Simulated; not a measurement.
# BAs: reflectivity and absorption

BAs in the cubic space group F4̄3m, with a = 4.777 Å. The program computed the response with r²SCAN, from independent transitions between the bands, on a mesh of 12 × 12 × 12 k-points with the bands interpolated in between, with Gaussian lines of 0.17 eV full width. The curves follow from the dielectric function.

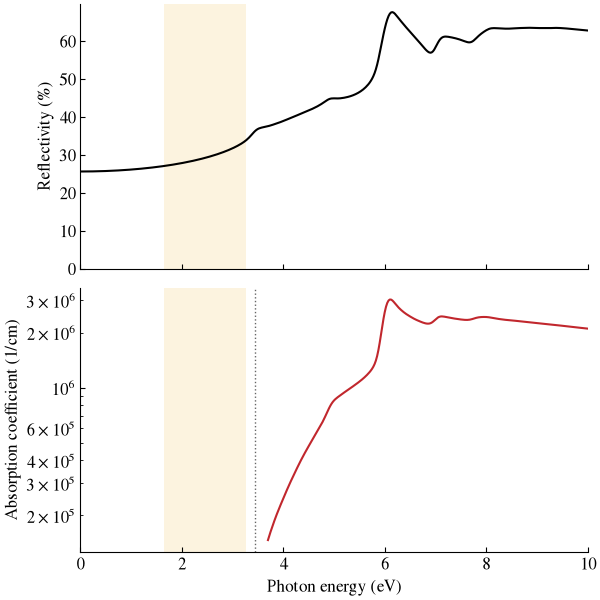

At normal incidence a surface in air reflects 27.9 % of light of 2.0 eV. In the range shown reflectivity peaks at 6.2 eV with 68 %. The dotted line marks the smallest vertical gap, 3.44 eV. The absorption curve is drawn from 3.7 eV on, since nearer the gap the width of the lines shapes it. At 4.5 eV the coefficient is 480000 per cm, so the intensity falls to 1/e within 20.9 nm. Visible light is shaded.

The attraction between electron and hole is left out; it would move strength to lower energies. Local fields are left out too. The smallest gap of all, 1.38 eV, is indirect; the weak absorption that sets in there needs phonons and is missing here. r²SCAN as a rule gives too small gaps, so direct absorption probably starts at a higher energy in the real crystal.

Measured cost: 25 s on 2 threads of Intel Xeon at 2.80GHz (Skylake/Cascade Lake), shared host (SCF, optical response and bands, r2SCAN, BAs, 2 atoms, k-mesh 8×8×8, cutoff 500 eV, dense mesh 12×12×12).
